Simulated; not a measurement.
Geometry relaxation, with input and output: Sn5H (part 1 of 2)

- system: Sn5H (slab, 6 atoms in the cell)
- method: DFT PBEsol, scalar-relativistic, plane waves, PAW, no spin polarisation

The structure derives from an entry of the Crystallography Open Database. The input holds or restrains some coordinates. Forces given for the steps count only the free coordinates. It belongs to a series of runs on one base structure; here: H put at a top Sn site. Figures and captions count atoms from 1; the log counts them from 0 in places.

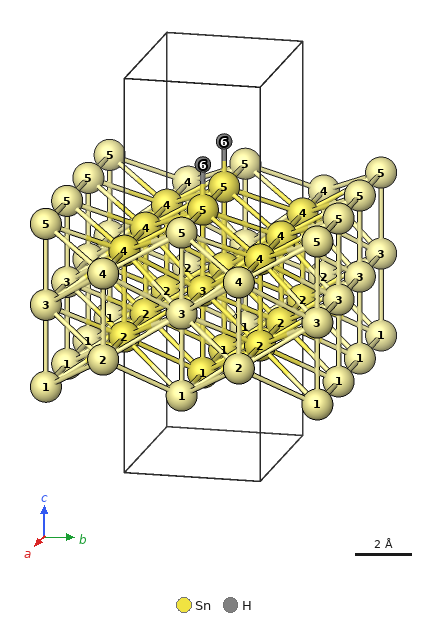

Figure 1. The structure as given in the input (ball-and-stick view of the 2 × 1 repeat of the cell, with the vacuum cut short, seen slightly off an axis; neighbours outside the cell are drawn fainter; atoms are numbered from 1 in the order of the input). An atom can appear more than once, as a periodic image. Near neighbours in the periodic cell (some may lie outside the picture): Sn has 7 Sn at 3.08 to 3.41 Å; Sn has 11 Sn at 3.23 to 3.49 Å; Sn has 12 Sn at 3.05 to 3.49 Å; Sn has 1 H at 1.70 Å and 7 Sn at 3.05 to 3.26 Å; H has 1 Sn at 1.70 Å.

**The input**
```yaml
crystal:
  lattice:
    - [3.2346532642, 0.0, 0.0]
    - [0.0, 5.0677589118, 0.0]
    - [0.0, 0.0, 25.4693065284]
  atoms:
    - { symbol: Sn, position: [0.5, 0.5, 0.3337350387] }
    - { symbol: Sn, position: [0.0, 0.0, 0.3972360465] }
    - { symbol: Sn, position: [0.5, 0.5, 0.4546731291] }
    - { symbol: Sn, position: [0.0, 0.0, 0.5243046344] }
    - { symbol: Sn, position: [0.5, 0.5, 0.5742920139] }
    - { symbol: H, position: [0.5, 0.5, 0.6410390217] }
basis:
  ecutwfc: 420
kpoints:
  mp_grid: { grid: [9, 6, 1] }
hamiltonian:
  xc: pbesol
scf:
  occupations: { method: gaussian, width: 0.1 }
output:
  forces: true
  eigenvalues: true
  write_density: true
  write_potential: true
  elf: true
  volumetric_format: npy
relax:
  adjacent_minimum: "off"
  f_tol: 0.03
  max_steps: 70
  constraints: [{ sites: [0, 1] }]
efield:
  axis: 3
  dipole_correction: true
  ramp_width: 0.04
```

Hardware: 2 threads of AMD EPYC (Zen 3), 32 GiB of memory available, shared host.

Launch command:
```bash
dft run input.yaml --threads 2 --pin off --max-ram 5120MiB --backend cpu --events-out ev --progress --plain --runs-dir out
```

**What the program printed**
```
Engine: dft, x86_64-unknown-linux-gnu
Pseudopotentials: kind: paw
Pseudopotential: Sn, paw, valence charge 14, recommended cutoff 420 eV (normal), Sn.paw
Pseudopotential: H, paw, valence charge 1, recommended cutoff 420 eV (normal), H.paw
Functional definition: PBEsol
  exchange = pbesol_x
  correlation = pbesol_c
Crystal: 6 atoms, lattice volume = 417.504 Å³
Basis set: ecut = 420 eV, 8199 PW (Γ), exchange–correlation on 48×72×360 points (8 copies of the dense FFT grid, shifted against one another)
Bands: 43, of which v1, the nominal top of the filled ones, is band 36 counted from 1 (35 counted from 0)
Symmetry: 4 space group operations
Space group: Pmm2 (ITA 25), of the structure as read, at distance tolerance 7.5e-5 Å
k-points: 20 of 54
Non-local potential: Sn, projectors of the file, l = 0: 2, l = 1: 2, l = 2: 2, l = 3: 2
Non-local potential: H, projectors of the file, l = 0: 2, l = 1: 1
PAW form: soft (Blöchl's): semilocal exchange-correlation on the pseudo side does not see the compensation charge
PAW frozen core: Sn, regenerated for the run's functional, and the local potential with it (the file was generated under x = pbe(κ = 0.804, μ = 0.2195149727645171), c = pbe(β = 0.06672455060314922))
PAW one-centre angular grid: Sn, 590 points (default); XC on 64 Gauss nodes
PAW one-centre angular grid: H, 110 points (default); XC on 64 Gauss nodes
Initial density: superposition of atomic densities (neutral atoms: chi_scale 0, normalization atom), corrected by the library's trained network
Initial wavefunctions: pseudopotential atomic-orbital guess
Functional: x = pbesol(κ = 0.804, μ = 0.12345679012345678), c = pbesol(β = 0.046)
SCF iter   1: F=—  HF=-29762.785873 eV  |F-HF|=—  |Δ(HF+E_count)|=         —  Δρ=2.90e-3  dr2=7.75e-2  ethr=1.77e-3  p=-0.063 e·Å  D=-2.75e-2 V/Å  ΔV_dip=0.70 eV  dr2_dipole=2.59e-4  V_vac-E_F(+/−)=4.73/4.03 eV  ⟨swp⟩=9.1  Hψ=3836  notcnv=0
efield: sawtooth ramp at fractional position 0.9674 (placed from the atoms, in the widest stretch of the axis that holds none; the zero of the levels goes with the place), width 0.0400; the density the first Hamiltonian is built on has a dipole p = -0.063 e·Å; the dipole correction subtracts the counter field D = -2.75e-2 V/Å, which shifts the + side's vacuum level by +0.70 eV against the − side's; the planar-averaged density in the ramp window peaks in size at 2.6e-6 e/Å³
preconditioner: auto → LDOS  [metal: Δε(μ)=0.064 eV  Ē_g=18.711 eV  σ=0.100 eV  W_gap=0.34  n_scr=52 (ndim 8)  ℏωp=15.3 eV  f_vac=0.610  D(μ)=3.08/eV (n_scr^D=8)  β→1.0]
SCF iter   2: F=—  HF=-29762.765619 eV  |F-HF|=—  |Δ(HF+E_count)|=   2.03e-2  Δρ=1.13e-3  dr2=1.00e-2  ethr=1.09e-4  p=-0.050 e·Å  D=-2.19e-2 V/Å  ΔV_dip=0.56 eV  dr2_dipole=3.25e-7  V_vac-E_F(+/−)=4.54/3.98 eV  ⟨swp⟩=2.9  Hψ=1873  notcnv=0  defer=41
SCF iter   3: F=—  HF=-29762.764593 eV  |F-HF|=—  |Δ(HF+E_count)|=   1.03e-3  Δρ=7.01e-4  dr2=3.56e-3  ethr=1.41e-5  p=-0.050 e·Å  D=-2.15e-2 V/Å  ΔV_dip=0.55 eV  dr2_dipole=6.10e-5  V_vac-E_F(+/−)=4.51/3.96 eV  ⟨swp⟩=2.0  Hψ=1559  notcnv=0  defer=41
SCF iter   4: F=—  HF=-29762.763719 eV  |F-HF|=—  |Δ(HF+E_count)|=   8.74e-4  Δρ=2.56e-4  dr2=5.27e-4  ethr=5.01e-6  p=-0.050 e·Å  D=-2.17e-2 V/Å  ΔV_dip=0.55 eV  dr2_dipole=4.58e-6  V_vac-E_F(+/−)=4.51/3.95 eV  ⟨swp⟩=2.0  Hψ=1504  notcnv=0  defer=40
SCF iter   5: F=—  HF=-29762.763590 eV  |F-HF|=—  |Δ(HF+E_count)|=   1.29e-4  Δρ=7.06e-5  dr2=4.75e-5  ethr=7.42e-7  p=-0.050 e·Å  D=-2.17e-2 V/Å  ΔV_dip=0.55 eV  dr2_dipole=9.64e-7  V_vac-E_F(+/−)=4.50/3.95 eV  ⟨swp⟩=2.1  Hψ=1519  notcnv=0  defer=40
SCF iter   6: F=-29762.763577 eV  HF=-29762.763579 eV  |F-HF|=1.81e-6  |Δ(HF+E_count)|=   1.09e-5  Δρ=1.25e-5  dr2=2.66e-6  ethr=3.17e-8  p=-0.050 e·Å  D=-2.18e-2 V/Å  ΔV_dip=0.55 eV  dr2_dipole=4.15e-8  V_vac-E_F(+/−)=4.50/3.95 eV  ⟨swp⟩=22.1  Hψ=9876  notcnv=0
SCF 1 converged in 6 iterations: F = -29762.763577 eV  dr2 = 2.66e-6
  greatest PAW one-centre occupation: 0.992 electrons in one spin orbital (limit 2), on the Sn atom at site 3 (counted from 0), in its partial waves of l = 2
relax step   1: F+E_penalty+E_count = -29762.76357735 eV  Δ(F+E_penalty+E_count) = +0.000e0 eV  max|allowed force component| = 7.228e-1 eV/Å  Δτ_max = 0.0000 Å  (6 SCF iters, dr2 threshold 2.25e-5 eV, accepted)
Initial density: handed on by an earlier stage of this run
Initial wavefunctions: those handed on with the density
iter 1 solved again at ethr=1.26e-4 eV; its pass at ethr=3.10e-3 eV (dr2=8.92e-2 eV) is discarded
SCF iter   1: F=—  HF=-29762.826478 eV  |F-HF|=—  |Δ(HF+E_count)|=         —  Δρ=4.14e-3  dr2=8.92e-2  ethr=1.26e-4  p=-0.050 e·Å  D=-2.18e-2 V/Å  ΔV_dip=0.55 eV  dr2_dipole=1.27e-2  V_vac-E_F(+/−)=4.51/3.96 eV  ⟨swp⟩=1.3  Hψ=3149  notcnv=0  defer=34
efield: sawtooth ramp at fractional position 0.9674 (handed on by an earlier solve), width 0.0400; the density the first Hamiltonian is built on has a dipole p = -0.050 e·Å; the dipole correction subtracts the counter field D = -2.18e-2 V/Å, which shifts the + side's vacuum level by +0.55 eV against the − side's; the planar-averaged density in the ramp window peaks in size at 2.8e-7 e/Å³
preconditioner: auto → LDOS  [metal: Δε(μ)=0.019 eV  Ē_g=18.701 eV  σ=0.100 eV  W_gap=0.11  n_scr=52 (ndim 8)  ℏωp=15.3 eV  f_vac=0.605  D(μ)=2.98/eV (n_scr^D=8)  β→1.0]
SCF iter   2: F=—  HF=-29762.812117 eV  |F-HF|=—  |Δ(HF+E_count)|=   1.44e-2  Δρ=1.26e-3  dr2=2.27e-2  ethr=1.26e-4  p=-0.066 e·Å  D=-2.86e-2 V/Å  ΔV_dip=0.73 eV  dr2_dipole=4.71e-3  V_vac-E_F(+/−)=4.68/3.96 eV  ⟨swp⟩=2.1  Hψ=1466  notcnv=0  defer=34
SCF iter   3: F=—  HF=-29762.809457 eV  |F-HF|=—  |Δ(HF+E_count)|=   2.66e-3  Δρ=7.94e-4  dr2=3.19e-3  ethr=3.20e-5  p=-0.068 e·Å  D=-2.93e-2 V/Å  ΔV_dip=0.75 eV  dr2_dipole=4.44e-6  V_vac-E_F(+/−)=4.69/3.95 eV  ⟨swp⟩=2.0  Hψ=1486  notcnv=0  defer=36
SCF iter   4: F=—  HF=-29762.808295 eV  |F-HF|=—  |Δ(HF+E_count)|=   1.16e-3  Δρ=1.79e-4  dr2=1.54e-4  ethr=4.49e-6  p=-0.068 e·Å  D=-2.93e-2 V/Å  ΔV_dip=0.75 eV  dr2_dipole=7.61e-6  V_vac-E_F(+/−)=4.69/3.95 eV  ⟨swp⟩=2.0  Hψ=1421  notcnv=0  defer=35
SCF iter   5: F=-29762.808271 eV  HF=-29762.808284 eV  |F-HF|=1.31e-5  |Δ(HF+E_count)|=   1.09e-5  Δρ=6.92e-5  dr2=2.24e-5  ethr=4.60e-8  p=-0.068 e·Å  D=-2.94e-2 V/Å  ΔV_dip=0.75 eV  dr2_dipole=4.23e-7  V_vac-E_F(+/−)=4.70/3.95 eV  ⟨swp⟩=19.8  Hψ=9135  notcnv=0
SCF 2 converged in 5 iterations: F = -29762.808271 eV  dr2 = 2.24e-5
relax step   2: F+E_penalty+E_count = -29762.80827067 eV  Δ(F+E_penalty+E_count) = -4.469e-2 eV  max|allowed force component| = 1.539e-1 eV/Å  Δτ_max = 0.1680 Å  (5 SCF iters, dr2 threshold 3.27e-5 eV, accepted)
SCF iter   1: F=—  HF=-29762.810563 eV  |F-HF|=—  |Δ(HF+E_count)|=         —  Δρ=6.08e-4  dr2=1.60e-3  ethr=4.02e-5  p=-0.068 e·Å  D=-2.94e-2 V/Å  ΔV_dip=0.75 eV  dr2_dipole=6.24e-5  V_vac-E_F(+/−)=4.70/3.95 eV  ⟨swp⟩=3.3  Hψ=1676  notcnv=0  defer=38
efield: sawtooth ramp at fractional position 0.9674 (handed on by an earlier solve), width 0.0400; the density the first Hamiltonian is built on has a dipole p = -0.068 e·Å; the dipole correction subtracts the counter field D = -2.94e-2 V/Å, which shifts the + side's vacuum level by +0.75 eV against the − side's; the planar-averaged density in the ramp window peaks in size at 7.3e-7 e/Å³
preconditioner: auto → LDOS  [metal: Δε(μ)=0.047 eV  Ē_g=18.718 eV  σ=0.100 eV  W_gap=0.26  n_scr=52 (ndim 8)  ℏωp=15.3 eV  f_vac=0.605  D(μ)=2.91/eV (n_scr^D=8)  β→1.0]
SCF iter   2: F=—  HF=-29762.810291 eV  |F-HF|=—  |Δ(HF+E_count)|=   2.73e-4  Δρ=1.67e-4  dr2=7.02e-4  ethr=2.26e-6  p=-0.066 e·Å  D=-2.86e-2 V/Å  ΔV_dip=0.73 eV  dr2_dipole=1.98e-4  V_vac-E_F(+/−)=4.68/3.95 eV  ⟨swp⟩=2.1  Hψ=1350  notcnv=0  defer=39
SCF iter   3: F=—  HF=-29762.810270 eV  |F-HF|=—  |Δ(HF+E_count)|=   2.08e-5  Δρ=1.12e-4  dr2=7.17e-5  ethr=9.89e-7  p=-0.066 e·Å  D=-2.87e-2 V/Å  ΔV_dip=0.73 eV  dr2_dipole=1.79e-6  V_vac-E_F(+/−)=4.68/3.95 eV  ⟨swp⟩=2.1  Hψ=1302  notcnv=0  defer=39
SCF iter   4: F=—  HF=-29762.810251 eV  |F-HF|=—  |Δ(HF+E_count)|=   1.92e-5  Δρ=2.54e-5  dr2=3.73e-6  ethr=1.01e-7  p=-0.066 e·Å  D=-2.87e-2 V/Å  ΔV_dip=0.73 eV  dr2_dipole=1.94e-8  V_vac-E_F(+/−)=4.68/3.95 eV  ⟨swp⟩=2.0  Hψ=1428  notcnv=0  defer=39
SCF iter   5: F=-29762.810251 eV  HF=-29762.810251 eV  |F-HF|=1.07e-7  |Δ(HF+E_count)|=   5.65e-7  Δρ=9.98e-6  dr2=4.55e-7  ethr=2.09e-9  p=-0.066 e·Å  D=-2.86e-2 V/Å  ΔV_dip=0.73 eV  dr2_dipole=7.33e-9  V_vac-E_F(+/−)=4.68/3.95 eV  ⟨swp⟩=20.2  Hψ=7923  notcnv=0
SCF 3 converged in 5 iterations: F = -29762.810251 eV  dr2 = 4.55e-7
relax step   3: F+E_penalty+E_count = -29762.81025106 eV  Δ(F+E_penalty+E_count) = -1.980e-3 eV  max|allowed force component| = 1.469e-2 eV/Å  Δτ_max = 0.0327 Å  (5 SCF iters, dr2 threshold 1.48e-6 eV, accepted)
iter 1 solved again at ethr=6.49e-10 eV; its pass at ethr=3.10e-3 eV (dr2=4.61e-7 eV) is discarded
SCF iter   1: F=—  HF=-29762.810253 eV  |F-HF|=—  |Δ(HF+E_count)|=         —  Δρ=1.01e-5  dr2=4.61e-7  ethr=6.49e-10  p=-0.066 e·Å  D=-2.86e-2 V/Å  ΔV_dip=0.73 eV  dr2_dipole=7.85e-9  V_vac-E_F(+/−)=4.68/3.95 eV  ⟨swp⟩=1.0  Hψ=2200  notcnv=0
efield: sawtooth ramp at fractional position 0.9674 (handed on by an earlier solve), width 0.0400; the density the first Hamiltonian is built on has a dipole p = -0.066 e·Å; the dipole correction subtracts the counter field D = -2.86e-2 V/Å, which shifts the + side's vacuum level by +0.73 eV against the − side's; the planar-averaged density in the ramp window peaks in size at 7.1e-7 e/Å³
preconditioner: auto → LDOS  [metal: Δε(μ)=0.047 eV  Ē_g=18.717 eV  σ=0.100 eV  W_gap=0.26  n_scr=52 (ndim 8)  ℏωp=15.3 eV  f_vac=0.605  D(μ)=2.93/eV (n_scr^D=8)  β→1.0]
SCF iter   2: F=-29762.810251 eV  HF=-29762.810251 eV  |F-HF|=2.66e-8  |Δ(HF+E_count)|=   1.29e-6  Δρ=3.95e-6  dr2=8.12e-8  ethr=1.41e-10  p=-0.066 e·Å  D=-2.86e-2 V/Å  ΔV_dip=0.73 eV  dr2_dipole=3.53e-9  V_vac-E_F(+/−)=4.68/3.95 eV  ⟨swp⟩=10.5  Hψ=6719  notcnv=0
SCF 4 converged in 2 iterations: F = -29762.810251 eV  dr2 = 8.12e-8
relax step   4: F+E_penalty+E_count = -29762.81025125 eV  Δ(F+E_penalty+E_count) = -1.911e-7 eV  max|allowed force component| = 1.487e-2 eV/Å  Δτ_max = 0.0000 Å  (2 SCF iters, accepted)
```

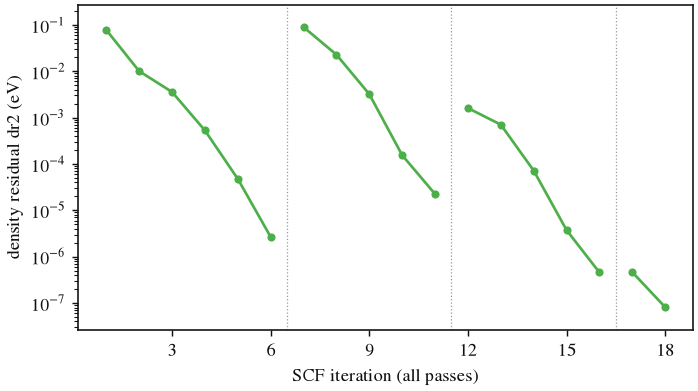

Figure 2. Convergence of the self-consistent field: density residual dr2 against the SCF iteration. The dotted lines part the SCF passes of the relaxation: geometry steps, rejected trials and re-solves on a re-selected basis. The passes take 6, 5, 5 and 2 iterations.

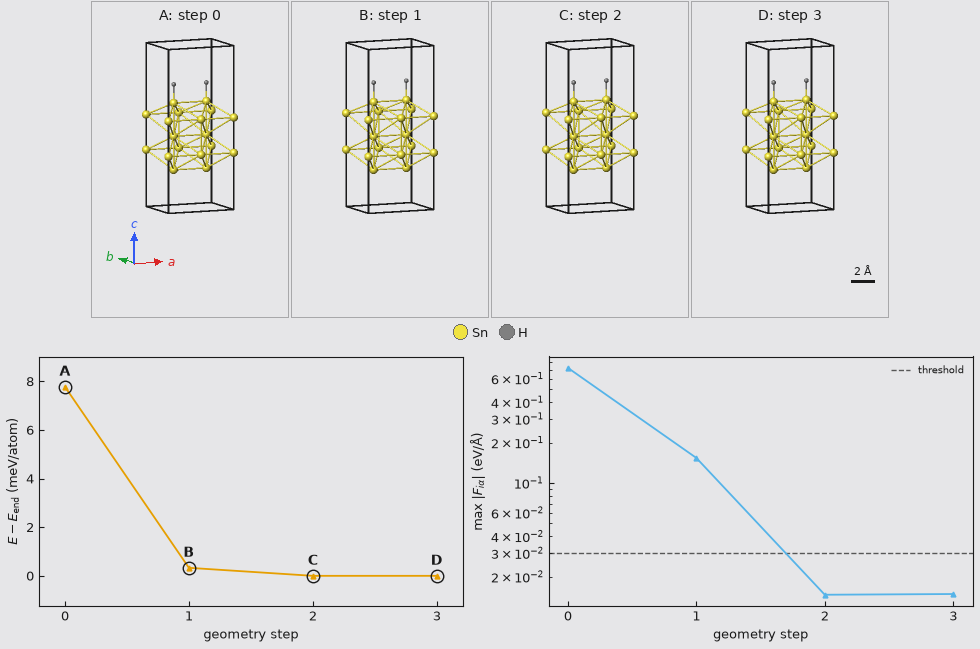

Figure 3. Frames of the restrained relaxation (ball-and-stick view of the 2 × 1 repeat of the cell, with the vacuum cut short, seen slightly off an axis) above the curves, on which the letters mark them (the first geometry is step 0 here and step 1 in the log).

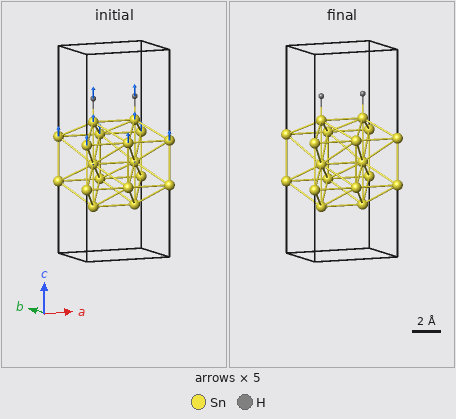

Figure 4. Before (left) and after (right) the restrained relaxation, at one scale (ball-and-stick view of the 2 × 1 repeat of the cell, with the vacuum cut short, seen slightly off an axis). The blue arrows give the displacements, magnified 5 times. H6 moves most: 0.18 Å. By element the largest moves are H 0.18 Å, Sn 0.15 Å. The cell doesn't change. Distances before and after: Sn2–Sn4 3.236 → 3.389 Å, Sn3–Sn5 3.047 → 3.179 Å, Sn3–Sn4 3.490 → 3.579 Å, Sn5–H6 1.700 → 1.761 Å. The energy falls by 7.8 meV per atom in 3 geometry steps. The largest force component goes from 0.72 to 0.015 eV/Å. (Atoms are counted from 1 in the order of the input.)

Cost: the PBEsol relaxation behind this (6 atoms in its input) took 70 s of wall time on 2 threads of AMD EPYC 7R43 (Zen 3). The machine was shared, and the program was a development build.
